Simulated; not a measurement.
# Zn₃Sb₄O₆F₆: X-ray emission and the states behind it

Zn₃Sb₄O₆F₆ (space group I4̄3m, No. 217), a = 8.129 Å. Computed with r²SCAN (a plane-wave cutoff of 500 eV and 4 × 4 × 4 k-points); the density of states was taken on 8 × 8 × 8 k-points. Each emission line was made from the density of states around the emitting atom, broadened by 0.5 eV (Gaussian, full width), by the core hole's lifetime and by 0.05 eV more for each eV of depth, for the lifetime of the hole that is left in the band, without transition matrix elements; energies count from the valence-band top, not from the core level.

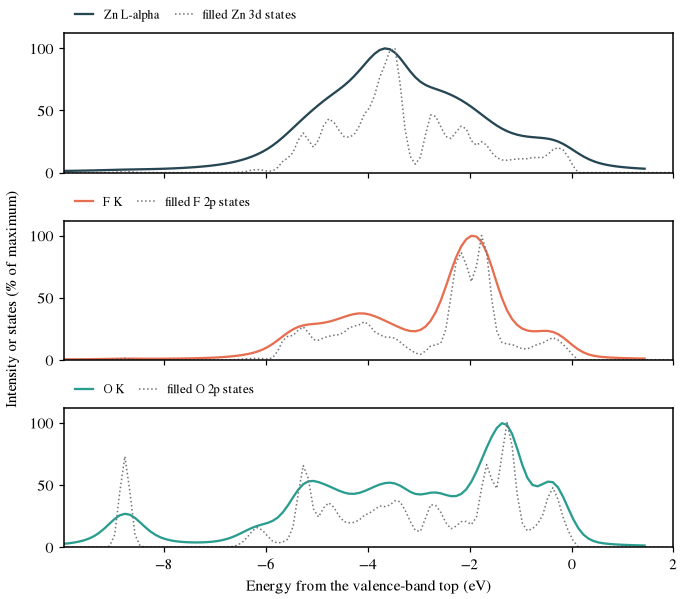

Maxima of at least 15 % of a line's height: Zn L-alpha at −3.6 eV; F K at −4.1 eV (37 %) and −1.9 eV (100 %). Each line shows only some of the states around its own atom: Zn L-alpha the d states of Zn; F K the p states of F; O K the p states of O.

r²SCAN puts filled localised shells such as Zn 3d too high; measured ones lie deeper as a rule. Spin–orbit coupling is left out; with Sb it would split and shift some states.

Run time: 89 s on 4 threads of Intel Xeon Platinum 8581C at 2.30GHz (Emerald Rapids), shared host (SCF, bands and DOS, r2SCAN, Zn3Sb4O6F6, 19 atoms, k-mesh 4×4×4, cutoff 500 eV, dense mesh 8×8×8).
